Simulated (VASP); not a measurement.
# AlCr₂C: which moments are parallel?

AlCr₂C, hexagonal, space group P6₃/mmc (No. 194). Collinear spins, PBE+U in VASP. Red arrows stand for moments up, blue ones for moments down; the arrows' direction in space is only a way to draw them. Other atoms are drawn small. Thin lines mark a cell that repeats in the calculation.

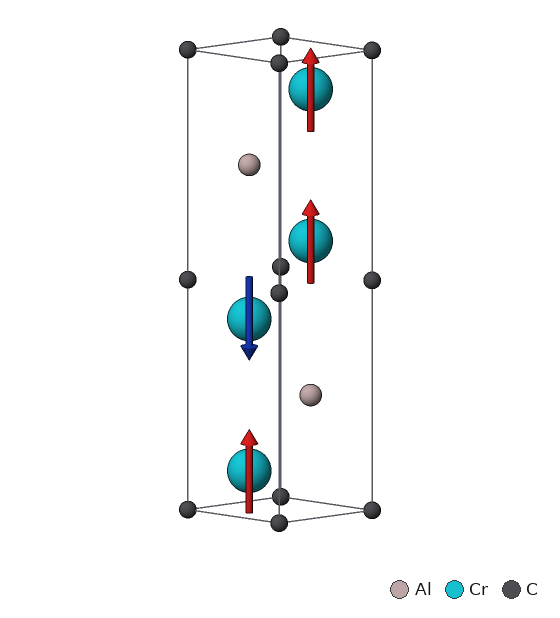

The Cr atoms carry 3.09 to 3.36 μB each, as VASP attributes them to the atoms. Weaker moments, up to 0.44 μB on C and 0.12 μB on Al, have no arrow. The moments don't cancel: 5.64 μB remain in this cell. One run doesn't tell whether another order has a lower energy.

Cost of the run (VASP, SCF, PBE+U, spin-polarised, AlCr2C, 8 atoms, k-mesh 7×7×2, cutoff 480 eV): 69 s of wall time on 1 MPI rank of Intel Xeon 6975P-C (Granite Rapids), shared host.
